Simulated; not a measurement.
# Charge state −1 of V_Sr in SrO (Fm-3m), part 2 of 2

How does the lattice of SrO (Fm-3m) respond to V_Sr at charge −1, and which states lie at the filling edge? The model is a cell of 64 host atoms with 1 Sr taken out.

Plane-wave PAW DFT, r2SCAN; relaxation and single points of a defect supercell at fixed charge in a uniform background.

So far: Starting point; Geometry, r2SCAN.

## Step 2: Geometry, r2SCAN (continued)

Level of this step: plane-wave PAW DFT, r2SCAN; relaxation of all atoms of a defect supercell at fixed charge in a uniform background; PAW set soft_1.

Relaxation path:

| step | energy less that of the first step (eV) | largest force component (eV/Å) |
| --- | --- | --- |
| 1 | 0.0000 | 1.5580 |
| 2 | -1.3161 | 0.5006 |
| 3 | -1.6023 | 0.0483 |
| 4 | -1.5768 | 0.2659 |
| 5 | -1.6052 | 0.0227 |
| 6 | -1.6057 | 0.0052 |
| 7 | -1.6057 | 0.0017 |

Relaxation step 4 was tried and not accepted.

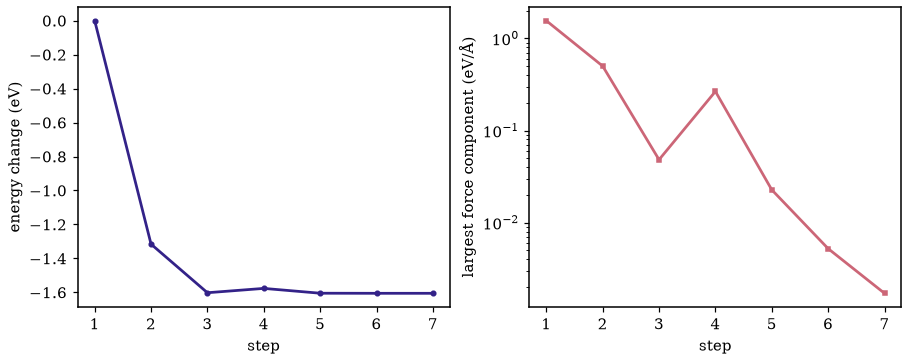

Energy and largest force along the relaxation.

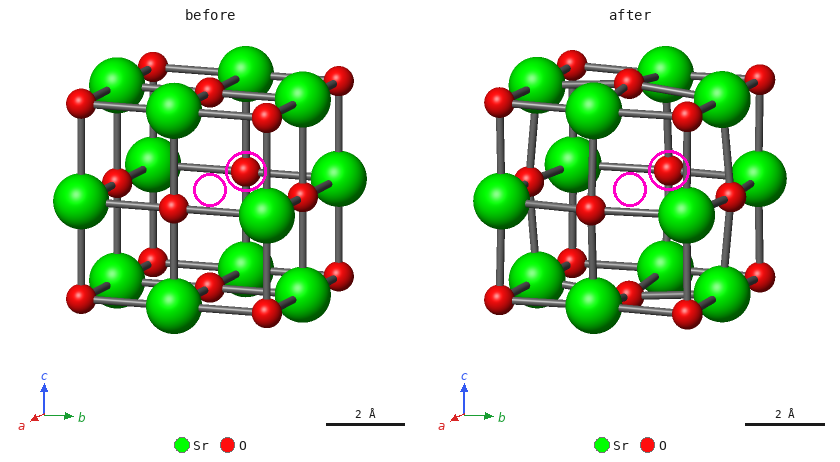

Before and after: the atoms that start within 5 Å of the centre. O28, which moves most, is ringed if it is among them. A ring with no atom in it marks the empty centre.

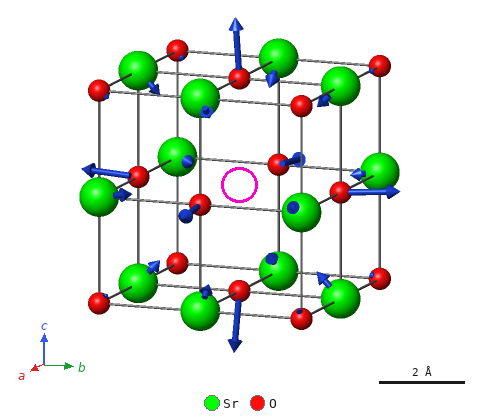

Displacements in the relaxation from the typed sites near the centre, exaggerated, the mean shift taken out; the longest in the cell stands for 0.19 Å. A ring marks the centre wherever it is empty.

The atoms that moved most (Å, from the sites as typed, ahead of the random displacement, the mean shift of all atoms taken out):

| atom | dx | dy | dz | length |
| --- | --- | --- | --- | --- |
| O28 | -0.190 | 0.007 | -0.015 | 0.191 |
| O30 | 0.015 | -0.008 | 0.190 | 0.191 |
| O60 | 0.190 | 0.015 | -0.007 | 0.191 |
| O31 | -0.008 | 0.189 | 0.015 | 0.190 |
| O16 | -0.015 | -0.189 | 0.008 | 0.190 |
| O23 | 0.007 | -0.015 | -0.189 | 0.190 |
| Sr20 | 0.000 | -0.050 | 0.051 | 0.072 |
| Sr41 | -0.050 | 0.050 | 0.000 | 0.071 |

The largest force component ends at 0.0017 eV/Å, within the tolerance of 0.02 eV/Å. The energy fell by 1.61 eV, counted from the randomly displaced start.

The atoms nearest to the centre after the run:

| atom | distance (Å) |
| --- | --- |
| O30 | 2.765 |
| O28 | 2.769 |
| O16 | 2.770 |
| O31 | 2.770 |
| O60 | 2.772 |
| O23 | 2.774 |
| Sr25 | 3.574 |
| Sr41 | 3.579 |
| Sr20 | 3.581 |
| Sr27 | 3.583 |
| Sr56 | 3.586 |
| Sr10 | 3.586 |
| Sr12 | 3.587 |
| Sr57 | 3.589 |
| Sr17 | 3.590 |
| Sr26 | 3.590 |

## Step 3: Single point on the relaxed structure

The relaxed structure is kept and the sampling changed to a 2×2×2 shifted mesh. This run also reports how far each state near the gap is spread, and the spin density at the nuclei.

The sampling is now a 2×2×2 shifted mesh.

Contents of qm1_M1.point/input.yaml:

```yaml
crystal:
  checkpoint: "../qm1_M1.relax.run"
  host: checkpoint
total_charge: -1
basis:
  ecutwfc: 500
  xc_grid: 2
hamiltonian:
  xc: r2scan
  pseudopotentials: { kind: paw, paw: { folder: soft_1 } }
kpoints:
  mp_grid: { grid: [2, 2, 2], shift: [0.5, 0.5, 0.5] }
magnetization:
  spin_polarized: true
  initial_magnetization: 1
  spin_locking: { lock_magnetization: hard }
scf:
  occupations: { method: fermi_dirac, width: 0.01 }
  max_iter: 100
output:
  forces: true
  eigenvalues: true
  charged_corrections:
    epsilon: 3.86
    static_epsilon: 21.43
    defect_position: [0.25, 0.5, 0.5]
  eigenstates: { localisation: true }
  populations: true
  efg: {}
  band_densities: [{ bands: [v1, v1] }, { bands: [c1, c1] }]
  write_density: true
  write_potential: true
  volumetric_format: npy
  elf: true
checkpoint:
  read: "../qm1_M1.relax.run"
  write: "../qm1_M1.point.run"
  compress: false
  write_wavefunctions: false
  write_every: 100000
```

Command:

```sh
$ dft run input.yaml --threads 4 --pin off --max-ram 15073MiB --backend cpu --events-out ev --progress --plain --runs-dir out
```

Numbers of over 12 decimals in the logs are rounded to 6 here.

Output:

```text
[...]
crystal.checkpoint: the structure is that of <dir>, a `relax` run, at its step 7: its result, under r2scan at a charge of -1 e; 63 atoms read, 0 with a starting moment; crystal.structure_sha256 for this input is
Sr: output.efg is read without spin–orbit coupling, which moves field gradients at and beside such atoms by some per cent and up to a factor of two; PAW files take it under magnetization.noncollinear and magnetization.spin_orbit
[...]
Crystal: 63 atoms, lattice volume = 1099.279 Å³
Basis set: ecut = 500 eV, 28017 PW (Γ), exchange–correlation on 160×160×160 points (8 copies of the dense FFT grid, shifted against one another)
Bands: 315, of which v1, the nominal top of the filled ones, is band 252 counted from 1 (251 counted from 0)
Symmetry: 1 space group operations
[...]
k-points: 4 of 8 (time reversal used)
[...]
Stability of the state it starts from, as read at its close in the collinear treatment: not read, because the mixer in use, unlike msr1, does not test its closes by its own steps (another_mixer); its run was given moments
Starting moments: Σ|m| = 1 μB on 63 of 63 sites; this step starts from the density that it was given
[...]
SCF iter   1: F=—  HF=-128495.693847 eV  |F-HF|=—  |Δ(HF+E_count)|=         —  Δρ=2.78e-4 (↑4.15e-5 ↓2.78e-4)  dr2=4.61e-4  dr2_τ=6.40e-6  dr2_m=2.03e-4  M=1.000 μB ∫|m|=1.207 μB  β_m=1.20  ethr=3.09e-7  ⟨swp⟩=10.4  Hψ=27199  notcnv=0  defer=75
[...]
spin=Collinear: Kerker preconditioning applied to the charge; magnetization (m = ρ↑ − ρ↓) channel mixes plain (no charge-response kernel on spin).
SCF iter   2: F=—  HF=-128495.694315 eV  |F-HF|=—  |Δ(HF+E_count)|=   4.68e-4  Δρ=1.63e-4 (↑9.83e-5 ↓1.63e-4)  dr2=4.75e-4  dr2_τ=2.74e-6  dr2_m=1.80e-5  M=1.000 μB ∫|m|=1.206 μB  β_m=1.20  ethr=9.17e-8  ⟨swp⟩=2.2  Hψ=4737  notcnv=0  defer=95  κ⁻¹=1.0e0(r=1)
[...]
SCF iter  16: F=-128495.690975 eV  HF=-128495.690975 eV  |F-HF|=4.51e-8  |Δ(HF+E_count)|=   1.02e-9  Δρ=8.26e-7 (↑7.78e-7 ↓8.26e-7)  dr2=3.29e-8  dr2_τ=2.71e-10  dr2_m=6.71e-10  M=1.000 μB ∫|m|=1.206 μB  ethr=1.99e-11  ⟨swp⟩=22.9  Hψ=22276  notcnv=0
SCF 1 converged in 16 iterations: F = -128495.690975 eV  dr2 = 3.29e-8
[...]
this state was not tested for a lower state beside it, because the mixer in use, unlike msr1, does not test its closes by its own steps (another_mixer; see scf.mixing.algorithm and scf.lower_state_search)
SCF converged after 16 iterations
Magnetization: 1.0000 μB (252.0000 up, 251.0000 down)
Absolute magnetization: 1.2031 μB (∫|ρ↑−ρ↓|, with the PAW one-centre terms)
[...]
Per-site moments (μB) at R_I (Å): [(-5.489184709924097e-5, 1.059415), (-5.490201641528241e-5, 1.059214), (-0.000118987, 1.057215), [... 60 left out ...]
Free energy (F): -128495.690975 eV
[...]
Internal energy: -128495.677459 eV  (E = F + TS)
E sigma→0 (E₀):  -128495.684217 eV
Entropy (-TS):   -0.013516 eV (-0.215 meV/atom)
Fermi energy:    7.389626 (↑ 9.271272, ↓ 7.389626) eV
[...]
--- Forces (eV/Å), atoms counted from 1 ---
  atom   1  Sr    -0.00064199    -0.00138595     0.00042729
  atom   2  Sr     0.00040226     0.00014055    -0.00196034
  [... 13 atoms left out ...]
  atom  16  O      0.05218916    -0.00260944    -0.02620029
  [... 3 atoms left out ...]
  atom  20  Sr    -0.00009873     0.00158740    -0.00313057
  [... 2 atoms left out ...]
  atom  23  O     -0.02348585     0.05082418    -0.00254308
  [... 1 atom left out ...]
  atom  25  Sr    -0.00095443     0.00007212    -0.00189153
  [... 1 atom left out ...]
  atom  27  Sr    -0.00195326     0.00036021     0.00240217
  atom  28  O      0.00020539    -0.02373201     0.05102417
  [... 1 atom left out ...]
  atom  30  O     -0.05034519     0.02526400     0.00155933
  atom  31  O      0.02431467     0.00204952    -0.05134076
  [... 9 atoms left out ...]
  atom  41  Sr     0.00114768     0.00086964    -0.00125934
  [... 18 atoms left out ...]
  atom  60  O      0.00037208    -0.05171239     0.02402994
  [... 3 atoms left out ...]
  max |Σ_I F_I| component: 4.79e-2 eV/Å
--- PAW observables at the nuclei: V_zz in 10²¹ V/m², potentials from the cell's mean, atoms counted from 1 ---
  [... 30 lines on atoms farther from the defect left out ...]
  atom  16  O  V_zz =    +3.462666   η = 0.0048   by run symmetry: allowed
            electrostatic potential = -625.432677 V   contact ρ = 2156.432150 e/Å³   contact ρ_s (e/Å³): all electrons +0.144016, valence +0.401756
  [... 6 lines on atoms farther from the defect left out ...]
  atom  20  Sr V_zz =    +1.594872   η = 0.8471   by run symmetry: allowed
[...]
atom  23  O  V_zz =    +3.472061   η = 0.0085   by run symmetry: allowed
[...]
atom  25  Sr V_zz =    +1.607372   η = 0.8267   by run symmetry: allowed
[...]
atom  27  Sr V_zz =    -1.666933   η = 0.8171   by run symmetry: allowed
[...]
atom  28  O  V_zz =    +3.524469   η = 0.0054   by run symmetry: allowed
[...]
atom  30  O  V_zz =    +3.471369   η = 0.0050   by run symmetry: allowed
[...]
atom  31  O  V_zz =    +3.459352   η = 0.0092   by run symmetry: allowed
[...]
atom  41  Sr V_zz =    +1.596079   η = 0.8344   by run symmetry: allowed
[...]
atom  60  O  V_zz =    +3.526503   η = 0.0068   by run symmetry: allowed
[...]
--- Charged-cell corrections in eV (Makov–Payne, q = -1.000 e, ε = 3.860 of the electrons, 21.430 with the ions) ---
[...]
E_corr1          = +0.512787  (monopole, q²α_M/2εL)
  F Makov-Payne    = n/a  (the rows are of the electrons' constant alone; dft place-levels tells what screens the charge)
[...]
--- Band table (eV; the first three rows and the last of 8) ---
[...]
[... further k-points left out ...]
--- Löwdin populations: 63 sites ---
  site symbol       q [e]    m [muB]
     0     Sr      8.3343    -0.0001
     1     Sr      8.3343    -0.0001
  [... 13 atoms left out ...]
    15      O      7.3003     0.1719
  [... 3 atoms left out ...]
    19     Sr      8.3257    -0.0020
  [... 2 atoms left out ...]
    22      O      7.3000     0.1723
  [... 1 atom left out ...]
    24     Sr      8.3257    -0.0020
  [... 1 atom left out ...]
    26     Sr      8.3254    -0.0021
    27      O      7.2988     0.1745
  [... 1 atom left out ...]
    29      O      7.3001     0.1723
    30      O      7.3003     0.1718
  [... 9 atoms left out ...]
    40     Sr      8.3257    -0.0020
  [... 18 atoms left out ...]
    59      O      7.2988     0.1746
  [... 3 atoms left out ...]
  spilling = 0.018161 (of n_electrons = 503.000000)
--- Band densities, each state counted as filled ---
  window                                       electrons  max residual (eV)  cut levels
  bands: [v1, v1]                    1.000000 + 1.000000             7.6e-9           2
  bands: [c1, c1]                    1.000000 + 1.000000             7.2e-5           0
```

Run time: 7.8 min. Hardware: 4 threads of Arm Neoverse V2, shared host; peak memory 8.4 GiB.

The column dr2 measures how far the density is from self-consistency, as an energy; F and HF (Harris–Foulkes) agree once it is small.

Under r2SCAN at a 2×2×2 shifted mesh the largest force component on this structure is 0.05 eV/Å.

States next to the filling edge at the first k-point, on the run's own zero (eigenstates.tsv). The participation number counts the atoms that a state is spread over, of 63; bands count from 0.

| spin | band | energy (eV) | occupation | participation | largest share on | share |
| --- | --- | --- | --- | --- | --- | --- |
| down | 246 | 6.963 | 1.00 | 19.9 | O47 | 0.06 |
| down | 247 | 6.981 | 1.00 | 26.8 | O24 | 0.05 |
| down | 248 | 6.982 | 1.00 | 26.9 | O15 | 0.05 |
| down | 249 | 7.046 | 1.00 | 9.7 | O16 | 0.13 |
| down | 250 | 7.384 | 0.64 | 7.8 | O16 | 0.15 |
| down | 251 | 7.397 | 0.33 | 7.7 | O28 | 0.15 |
| down | 252 | 11.560 | 0.00 | 56.3 | Sr34 | 0.03 |
| down | 253 | 11.564 | 0.00 | 56.1 | Sr34 | 0.03 |
| down | 254 | 11.567 | 0.00 | 56.0 | Sr34 | 0.03 |
| down | 255 | 12.104 | 0.00 | 55.1 | Sr1 | 0.02 |
| down | 256 | 12.129 | 0.00 | 54.8 | Sr20 | 0.03 |
| up | 246 | 6.895 | 1.00 | 23.3 | O62 | 0.07 |
| up | 247 | 6.896 | 1.00 | 23.6 | O13 | 0.06 |
| up | 248 | 6.910 | 1.00 | 24.4 | O39 | 0.05 |
| up | 249 | 6.937 | 1.00 | 18.0 | O63 | 0.07 |
| up | 250 | 6.984 | 1.00 | 24.5 | O13 | 0.06 |
| up | 251 | 6.985 | 1.00 | 24.5 | O63 | 0.06 |
| up | 252 | 11.558 | 0.00 | 56.4 | Sr34 | 0.03 |
| up | 253 | 11.563 | 0.00 | 56.1 | Sr34 | 0.03 |
| up | 254 | 11.566 | 0.00 | 56.0 | Sr34 | 0.03 |
| up | 255 | 12.101 | 0.00 | 55.2 | Sr1 | 0.02 |
| up | 256 | 12.127 | 0.00 | 54.8 | Sr20 | 0.03 |

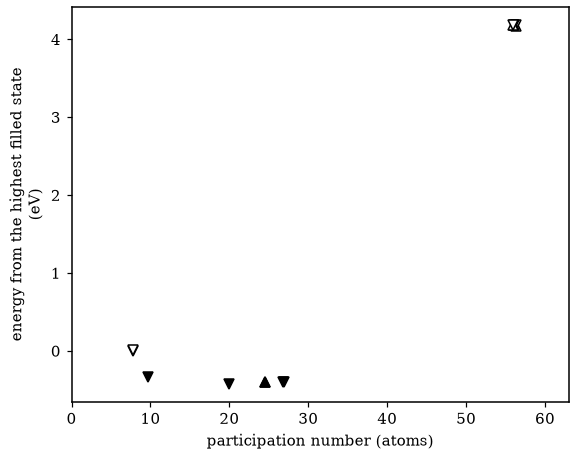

States next to the filling edge at the first k-point: energy against spread. Filled marks are occupied, open marks empty; triangles up and down are the spins.

Löwdin populations of the atoms near the centre, and their excess over far atoms of the same element, which can also hold differences between inequivalent host sites (the log counts sites from 0):

| atom | distance from the centre (Å) | electrons | excess |
| --- | --- | --- | --- |
| O30 | 2.77 | 7.300 | -0.077 |
| O28 | 2.77 | 7.299 | -0.078 |
| O16 | 2.77 | 7.300 | -0.077 |
| O31 | 2.77 | 7.300 | -0.077 |
| O60 | 2.77 | 7.299 | -0.078 |
| O23 | 2.77 | 7.300 | -0.077 |
| Sr25 | 3.57 | 8.326 | -0.009 |
| Sr41 | 3.58 | 8.326 | -0.009 |

The largest moments in the atoms' spheres: O60 0.16, O28 0.16, O23 0.16, O30 0.16, O16 0.16, O31 0.16 μB.

Contact couplings A = (2/3) μ0 ge μB gN μN ρs / (2S h), for each element's most abundant magnetic isotope:

| atom | isotope | distance from the centre (Å) | contact spin density (e/Å³) | A (MHz) |
| --- | --- | --- | --- | --- |
| O60 | 17O | 2.77 | 0.147 | -13.2 |
| O28 | 17O | 2.77 | 0.147 | -13.2 |
| O23 | 17O | 2.77 | 0.145 | -13.0 |
| O30 | 17O | 2.77 | 0.144 | -13.0 |
| O16 | 17O | 2.77 | 0.144 | -12.9 |
| O31 | 17O | 2.77 | 0.144 | -12.9 |
| Sr58 | 87Sr | 5.16 | -0.101 | 2.9 |
| Sr19 | 87Sr | 5.16 | -0.100 | 2.9 |
| Sr11 | 87Sr | 5.16 | -0.100 | 2.9 |
| Sr48 | 87Sr | 3.60 | -0.0818 | 2.4 |

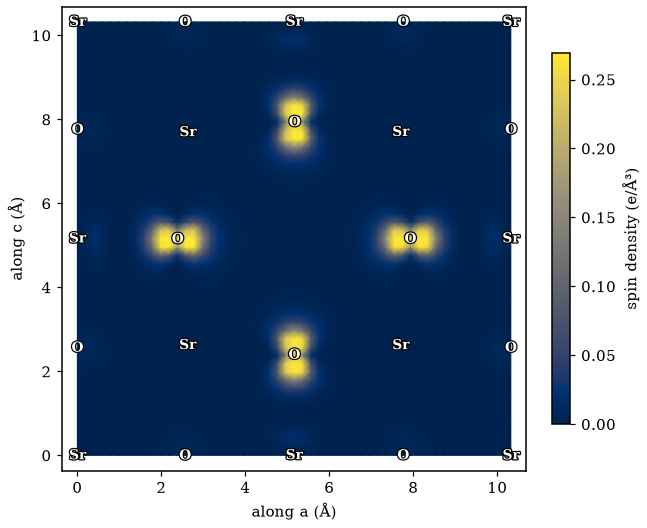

Spin density in the ac plane at fractional y = 0.500, through the centre, with atoms of Sr and O within 0.45 Å of it.

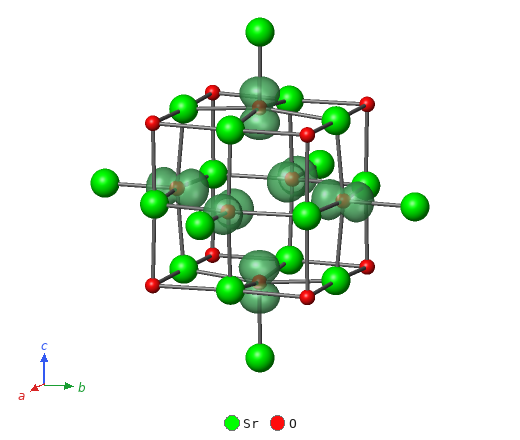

Surface of spin density = 0.019 e/Å³, which holds about 70 % of the integral of its size. Atoms within 5.5 Å of the centre are drawn.

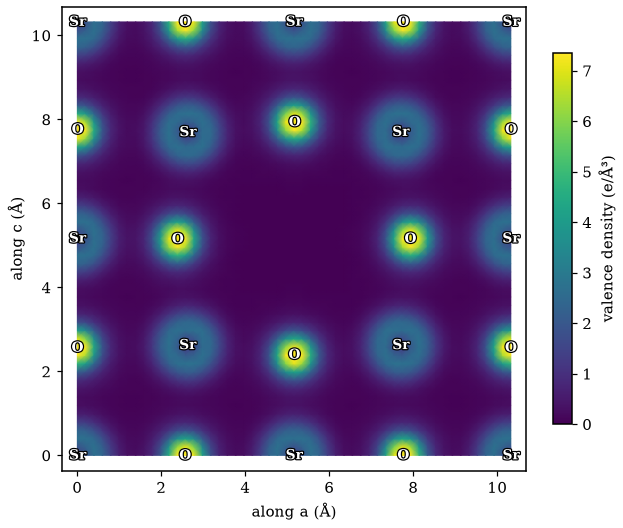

Valence density in the ac plane at fractional y = 0.500, through the centre, with atoms of Sr and O within 0.45 Å of it. It is the smooth field of the valence electrons, not physical close to the nuclei.

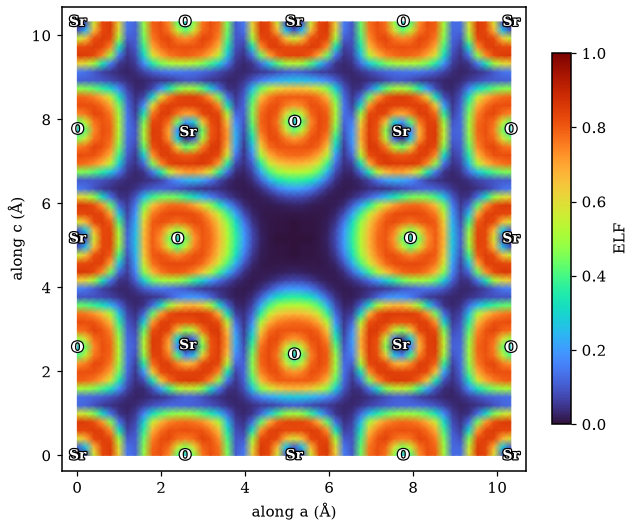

ELF in the ac plane at fractional y = 0.500, through the centre, with atoms of Sr and O within 0.45 Å of it. It is the smooth field of the valence electrons, not physical close to the nuclei.

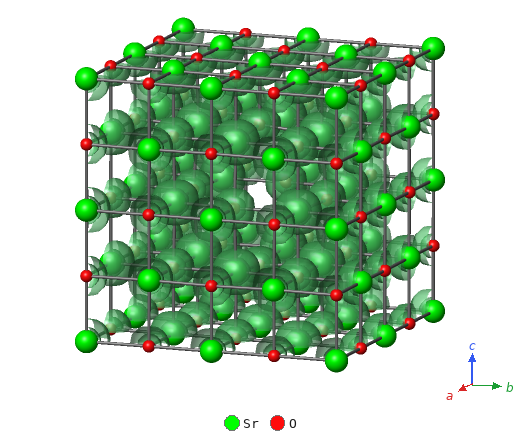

Surface of ELF = 0.79.

From the caveats of place-levels on the r2SCAN run of this state at a 2×2×2 shifted mesh, each cut to its opening words:

- charge −1 (1 μB): it parts from the run at its places by a charge that spreads by about 1.8 Å along one vector (1.8 Å or more is wide), by the spins about the atoms, where the [...]
- charge −1 (1 μB): flagged: stability check not made

## Step 4: Summary of results

* charge: −1
* total moment: 1.00 μB, locked in the input
* energy gained in the first finished relaxation of this state as set up: 1.61 eV, from the randomly displaced start
* largest displacement from the ideal sites: 0.19 Å
* atoms nearest to the centre: O 2.77, O 2.77, O 2.77, O 2.77, O 2.77, O 2.77 Å
* correction by place-levels, image charge and alignment (r2SCAN): 0.40 eV
* states at the filling edge: filled in part
* largest moment in an atom's sphere: 0.16 μB on O60; 5 others come within a tenth of that

At charge −1 the cell relaxes by 1.61 eV from its start (a figure that depends in part on that start) in its first finished relaxation; after the last one (r2SCAN) atoms stand up to 0.19 Å from the ideal sites. place-levels (r2SCAN) holds charge −1 at 1 μB, and puts (0/−1) at 0.23 eV and (−1/−2) at 0.53 eV above the valence top, with a gap of 3.80 eV. The energy fell by 1.606 eV from the randomly displaced start; against the sites as typed, O28 ends farthest off, by 0.19 Å, once the mean shift is taken out. Against a neutral run at the same places, place-levels reads the difference in charge as wide (1.81 Å where it is widest against the cell, wide from 1.79 Å); the carrier so read can be that of either run. Under r2SCAN at a 2×2×2 shifted mesh, some levels at the filling edge are filled in part, under a smearing of 0.01 eV. What this leaves open: r2SCAN makes the gap too small and tends to spread out bound carriers.

[Logs are printed without paths, hosts, clocks, repeated set-up lines and the standing remarks that a program may print on its own settings, such as how far it seeks lower states.]

[Hosts, paths, dates, database ids (printed as entryN), source tags and the programs' standing remarks are cut or masked in the printed files.]

[A defect's name tells the site on which it was built; relaxed atoms can leave that site.]

[For some hosts the program warned that the k-mesh of the response run may be too coarse for force constants and the static dielectric constant; such warnings are not shown here.]
